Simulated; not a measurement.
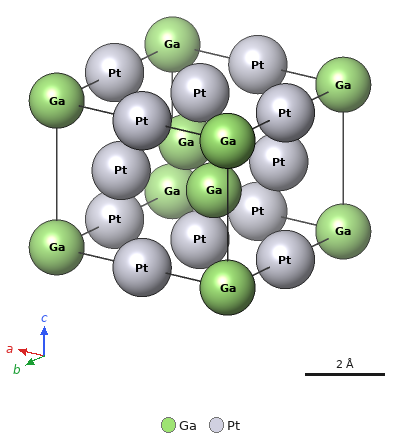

Figure 1. The structure as given in the input (spheres-only view of the cell of the calculation, seen at an oblique angle). An atom can appear more than once, as a periodic image.

Run report: Ga3Pt5, single-point calculation

Ga3Pt5 (Cmmm, 8 atoms in the cell), computed with DFT PBE, scalar-relativistic, plane waves, PAW, no spin polarisation.

The structure derives from an entry of the Crystallography Open Database. Figures and captions count atoms from 1; the log counts them from 0 in places.

Output
```
scf.n_extra_bands = 8 over 65 filled bands (N_el = 129.0): the run solves 73 bands
Engine: dft, x86_64-unknown-linux-gnu
Pseudopotentials: kind: paw
Pseudopotential: Ga, paw, valence charge 13, recommended cutoff 420 eV (normal), Ga.paw
Pseudopotential: Pt, paw, valence charge 18, recommended cutoff 420 eV (normal), Pt.paw
Functional definition: PBE
  parameter kappa = 0.804
  parameter beta = 0.06672455060314922
  exchange = pbe_x(kappa = kappa, mu = beta*pi^2/3)
  correlation = pbe_c(beta = beta)
Crystal: 8 atoms, lattice volume = 117.948 Å³
Basis set: ecut = 420 eV, 2301 PW (Γ), exchange–correlation on 80×80×54 points (8 copies of the dense FFT grid, shifted against one another)
Bands: 73, of which v1, the nominal top of the filled ones, is band 65 counted from 1 (64 counted from 0)
Symmetry: 8 space group operations
Space group: Cmmm (ITA 65), of the structure as read, at distance tolerance 4.9e-5 Å
k-points: 65 of 288
Non-local potential: Ga, projectors of the file, l = 0: 2, l = 1: 2, l = 2: 3, l = 3: 1
Non-local potential: Pt, projectors of the file, l = 0: 3, l = 1: 2, l = 2: 2, l = 3: 1
PAW form: soft (Blöchl's): semilocal exchange-correlation on the pseudo side does not see the compensation charge
PAW one-centre angular grid: Ga, 590 points (default); XC on 64 Gauss nodes
PAW one-centre angular grid: Pt, 590 points (default); XC on 64 Gauss nodes
Initial density: read from a saved state, or passed on in memory by an earlier SCF of this step, an earlier step, the calling program or the single point that the run made first
Stability of the state it starts from, as read at its close in the unpolarized treatment: not read negative (Ritz values of 1 − χ₀K, real part plus size of imaginary part, from 1.1 to 1.7, by its mixing steps under the symmetry group of the SCF that read it)
Initial wavefunctions: pseudopotential atomic-orbital guess
Functional: x = pbe(κ = 0.804, μ = 0.2195149727645171), c = pbe(β = 0.06672455060314922)
iter 1 solved again at ethr=2.33e-8 eV; its pass at ethr=3.10e-3 eV (dr2=3.00e-5 eV) is discarded
SCF iter   1: F=—  HF=-73968.000370 eV  |F-HF|=—  |Δ(HF+E_count)|=         —  Δρ=6.11e-6  dr2=4.77e-8  ethr=2.33e-8  ⟨swp⟩=3.7  Hψ=29572  notcnv=0
preconditioner: auto → Kerker (q_TF=auto, 2.769 Å⁻¹)  [metal: Δε(μ)=0.002 eV  Ē_g=10.984 eV  σ=0.050 eV  W_gap=0.03  n_scr=38 (ndim 8)  ℏωp=32.3 eV  f_vac=0.000  D(μ)=4.14/eV (n_scr^D=34)]
SCF iter   2: F=-73968.000370 eV  HF=-73968.000370 eV  |F-HF|=7.70e-9  |Δ(HF+E_count)|=   2.61e-8  Δρ=4.23e-6  dr2=2.25e-8  ethr=3.70e-11  ⟨swp⟩=5.9  Hψ=18721  notcnv=0
SCF 1 converged in 2 iterations: F = -73968.000370 eV  dr2 = 2.25e-8
  greatest PAW one-centre occupation: 1.000 electrons in one spin orbital (limit 2), on the Pt atom at site 4 (counted from 0), in its partial waves of l = 0
NSCF: frozen V_eff on 53 k-points
SCF converged after 2 iterations
Free energy (F): -73968.000370 eV
Harris-Foulkes:  -73968.000370 eV  (|F-HF|=7.70e-9)
Internal energy: -73967.995191 eV  (E = F + TS)
E sigma→0 (E₀):  -73967.997781 eV
Entropy (-TS):   -0.005179 eV (-0.647 meV/atom)
Fermi energy:    20.420704 eV
--- Per-component energies (eV) ---
  E_band       = -668.219890
  E_kinetic    = 3549.272010
  E_local      = -12278.865467  (includes V_loc(G=0)·N_el)
  E_nonlocal   = 2279.053140
  E_hartree    = 5084.413149
  E_xc         = -1520.725668
  E_vxc        = -1694.903590  (∫ρ·V_xc dr)
  E_paw        = -53245.821190  (= ΣΔE_a)
  E_vpaw       = -2691.597395  (= ΣTr[D̂ρ^β])
  E_aug_tail   = 0.000625  (compensation charges beyond the density's cutoff)
  E_ewald      = -17835.321790
  E_smearing   = -0.005179  (= −TS)
  E_closure    = 0.000000  (closes the sum)
  Σ components = -73968.000370   (vs F -73968.000370, Δ=0.00e0)
--- Forces (eV/Å), atoms counted from 1 ---
  atom   1  Ga     0.00000000     1.35961643     0.00000000
  atom   2  Ga     0.00000000    -1.35961643     0.00000000
  atom   3  Ga     0.00000000     0.00000000     0.00000000
  atom   4  Pt     0.00000000     0.00000000     0.00000000
  atom   5  Pt     0.00000000     0.00000000     0.00000000
  atom   6  Pt    -0.00000000     0.00000000     0.00000000
  atom   7  Pt     0.01989501     0.00000000     0.00000000
  atom   8  Pt    -0.01989501     0.00000000     0.00000000
  max |Σ_I F_I| component: 2.22e-16 eV/Å
--- Band table (eV; the first three rows and the last of 65) ---
  k-point 0: bands = ["-78.4905", "-78.4888", "-78.4324", "-78.4313", "-77.9644", "-32.8315", "-32.8313", "-32.7632", "-32.7593", "-32.7477", "-32.7294", "-32.7164", "-32.6983", "-32.6972", "-32.6713", "-32.6327", "-32.6259", "-32.2146", "-32.1769", "-32.1753", "4.6820", "4.7083", "4.8018", "4.8152", "4.8211", "4.8965", "4.9319", "4.9333", "4.9396", "4.9547", "4.9563", "4.9685", "4.9952", "4.9965", "5.0871", "8.2824", "12.0337", "12.2986", "13.5079", "13.7569", "14.4516", "14.4738", "14.5519", "14.9243", "14.9787", "15.0239", "15.0706", "15.6364", "16.4742", "16.5605", "16.7671", "17.1057", "17.1363", "17.3644", "17.8164", "18.0096", "18.0108", "18.4307", "18.6949", "18.8141", "18.8221", "18.8281", "19.1526", "19.3950", "20.1232", "20.5337", "20.6987", "21.4418", "23.1896", "24.7629", "25.3170", "26.1593", "26.4351"]
  k-point 1: bands = ["-78.4903", "-78.4887", "-78.4324", "-78.4315", "-77.9644", "-32.8249", "-32.8246", "-32.7897", "-32.7849", "-32.7375", "-32.7305", "-32.7164", "-32.6823", "-32.6768", "-32.6657", "-32.6396", "-32.6329", "-32.2146", "-32.1768", "-32.1755", "4.6912", "4.7221", "4.7996", "4.8116", "4.8237", "4.8994", "4.9213", "4.9272", "4.9348", "4.9598", "4.9622", "4.9774", "4.9894", "4.9955", "5.0789", "8.4581", "11.9741", "12.3492", "13.5213", "13.8389", "14.4045", "14.4754", "14.5653", "14.9053", "15.0560", "15.1841", "15.2187", "15.7806", "16.2042", "16.2658", "16.9165", "17.0825", "17.3737", "17.5223", "17.6054", "17.9478", "18.0521", "18.0571", "18.5330", "18.6357", "18.6712", "18.8985", "18.9122", "19.2359", "20.4569", "20.5534", "21.2490", "21.3624", "23.6376", "23.8622", "24.4135", "26.1854", "26.6260"]
  k-point 2: bands = ["-78.4898", "-78.4887", "-78.4323", "-78.4320", "-77.9644", "-32.8271", "-32.8173", "-32.8069", "-32.8053", "-32.7334", "-32.7289", "-32.7163", "-32.6829", "-32.6586", "-32.6523", "-32.6449", "-32.6360", "-32.2145", "-32.1763", "-32.1762", "4.7163", "4.7584", "4.7911", "4.8009", "4.8229", "4.9121", "4.9138", "4.9162", "4.9412", "4.9649", "4.9649", "4.9715", "4.9719", "5.0024", "5.0605", "8.9749", "11.8402", "12.3527", "13.5042", "13.9847", "14.2462", "14.2777", "14.8180", "15.0239", "15.2696", "15.4759", "15.4870", "16.0712", "16.1472", "16.2331", "16.9146", "16.9536", "17.0095", "17.4112", "17.5623", "17.7889", "17.8530", "18.0114", "18.1952", "18.2846", "18.3596", "18.7989", "18.9089", "19.2700", "20.1077", "21.0623", "21.3521", "22.6022", "22.7324", "23.3054", "23.6721", "24.8605", "25.2717"]
  k-point 64: bands = ["-78.4890", "-78.4887", "-78.4324", "-78.4324", "-77.9646", "-32.8504", "-32.8434", "-32.7716", "-32.7610", "-32.7386", "-32.7189", "-32.6957", "-32.6944", "-32.6862", "-32.6613", "-32.6146", "-32.5979", "-32.2661", "-32.2126", "-32.1762", "4.7632", "4.8129", "4.8228", "4.8386", "4.8506", "4.8957", "4.9304", "4.9304", "4.9356", "4.9664", "4.9763", "4.9866", "4.9980", "4.9984", "5.0172", "11.7867", "12.0034", "12.7515", "12.8308", "13.2482", "14.0227", "14.6353", "14.8700", "15.0979", "15.1357", "15.3160", "15.3494", "15.4086", "15.8403", "15.9364", "16.1779", "16.3347", "16.4578", "17.0073", "17.2061", "17.3753", "17.4351", "17.6378", "17.7759", "17.9672", "18.1361", "18.1580", "18.6731", "19.0613", "20.1349", "20.3787", "20.9772", "21.0304", "24.9489", "26.1143", "26.6033", "26.7536", "26.8862"]
--- Band densities, each state counted as filled ---
  window                                       electrons  max residual (eV)  cut levels
  e_range: [-0.25, 0.25]                        1.187500             1.4e-4           0
  e_range: [-1.2, 0]                            3.166667             2.6e-6           0
  e_range: [0, 1.2]                             3.944444             1.7e-4           0
  e_range: [-12.16, -8.09]                      4.888889             2.0e-6           0
  e_range: [-8.09, -4.05]                      26.027778             2.3e-6           0
  e_range: [-15.77, -15.3]                     30.000000             2.3e-6           0
```

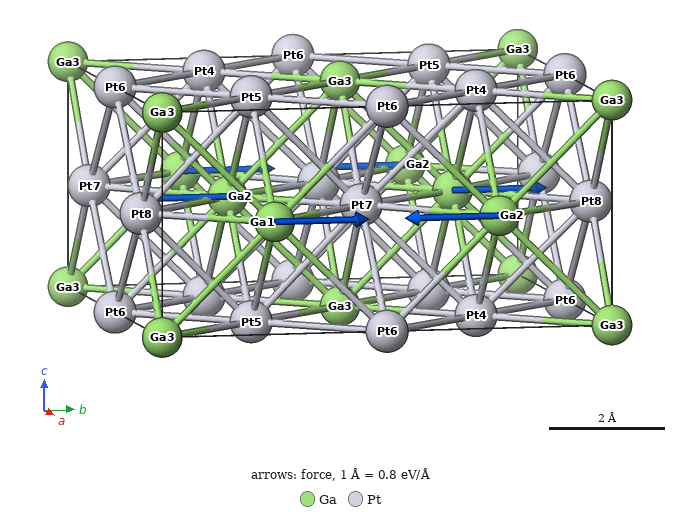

Figure 2. Forces on the atoms as blue arrows (ball-and-stick view of the cell 2 times as large as that of the calculation, set on its symmetry axes, seen slightly off an axis; atoms are numbered from 1 in the order of the input); the smallest are left out. The largest act on Ga1, Ga2 (1.36 eV/Å). The geometry is not a stationary point of this energy.

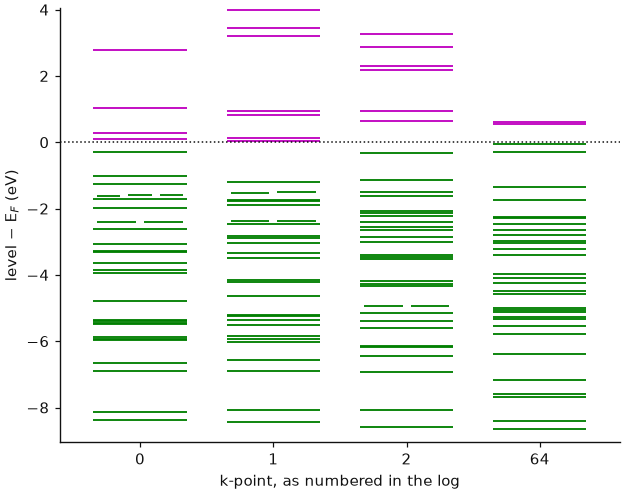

Figure 3. Kohn–Sham levels near the Fermi level (dotted) at the few k-points that the log prints; levels within 0.02 eV of each other stand side by side. The system is metallic on the full mesh.

The run was set up as follows.

Input file
```yaml
crystal:
  lattice:
    - [3.72, -4.0155, 0.0]
    - [3.72, 4.0155, 0.0]
    - [0.0, 0.0, 3.948]
  atoms:
    - { symbol: Ga, position: [0.75, 0.25, 0.5] }
    - { symbol: Ga, position: [0.25, 0.75, 0.5] }
    - { symbol: Ga, position: [0.0, 0.0, 0.0] }
    - { symbol: Pt, position: [0.0, 0.5, 0.0] }
    - { symbol: Pt, position: [0.5, 0.0, 0.0] }
    - { symbol: Pt, position: [0.5, 0.5, 0.0] }
    - { symbol: Pt, position: [0.225, 0.225, 0.5] }
    - { symbol: Pt, position: [0.775, 0.775, 0.5] }
basis:
  ecutwfc: 420
  fft_grid_basis: typed
kpoints:
  mp_grid: { grid: [6, 6, 8] }
hamiltonian:
  xc: pbe
  pseudopotentials: { kind: paw }
scf:
  occupations: { method: gaussian, width: 0.05 }
  n_extra_bands: 8
output:
  forces: true
  stress: false
  eigenvalues: true
  bader: false
  write_density: false
  volumetric_format: npy
  band_densities:
    - { e_range: [-0.25, 0.25] }
    - { e_range: [-1.2, 0.0] }
    - { e_range: [0.0, 1.2] }
    - { e_range: [-12.16, -8.09] }
    - { e_range: [-8.09, -4.05] }
    - { e_range: [-15.77, -15.3] }
  dos:
    e_range: [-30, 8]
    de: 0.02
    method: { smearing: { sigma: 0.03, scheme: gaussian } }
    projected: { site_lists: { Ga: [Ga], Pt: [Pt] } }
checkpoint:
  read: start.run
  write: ck
  compress: false
  write_wavefunctions: false
  write_every: 100000
```

Command:
```bash
dft run input.yaml --threads 2 --pin off --max-ram 4096MiB --backend cpu --events-out ev --progress --plain --runs-dir out
```

Summary

```tsv
quantity	value
outcome	converged
space group (tolerance 0.01 Å)	Cmmm (65)
electrons treated	129
free energy	−73968.0004 eV
Fermi energy	20.421 eV
gap on the k-point mesh	none (metallic)
largest force (length of the vector)	1.360 eV/Å
hardware	2 threads of Intel Xeon @ 2.50GHz (Skylake/Cascade Lake), 189 GiB of memory available, shared host
wall time	37 s (CPU time 72 s)
peak memory	0.74 GiB
```

Notes

Spin–orbit coupling is left out, which matters for Pt.
